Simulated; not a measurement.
# How the atoms sit in RbCdF₃

RbCdF₃, cubic, space group Pm3̄m (No. 221); a = 4.411 Å. This is the relaxed structure, by PBEsol.

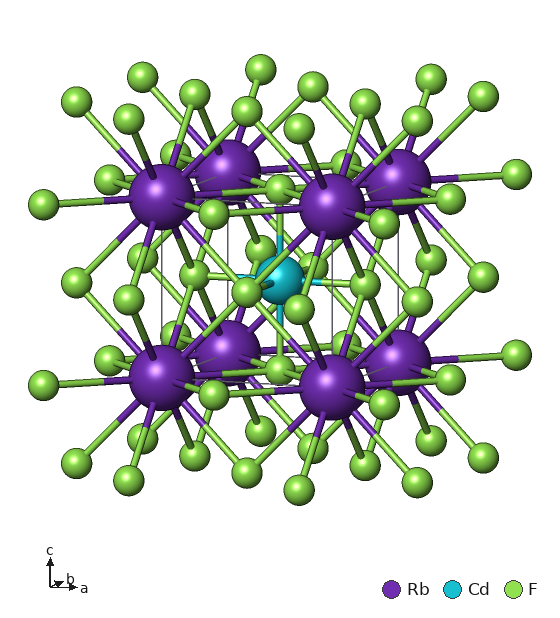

Thin lines mark the conventional cell. Atoms beyond the cell are drawn where they complete the neighbours of those inside.

**By how many F atoms is Rb surrounded, and in which shape?** Twelve F, at the corners of a regular cuboctahedron, 3.12 Å away.

**By how many F atoms is Cd surrounded, and in which shape?** Six F, at the corners of a regular octahedron, 2.21 Å away.

Whether RbCdF₃ takes this structure at room conditions isn't tested here.

Cost of the run (cell relaxation, PBEsol, RbCdF3, 5 atoms, k-mesh 6×6×6, cutoff 420 eV): 3.9 s of wall time on 4 threads of Arm Neoverse V2, shared host.
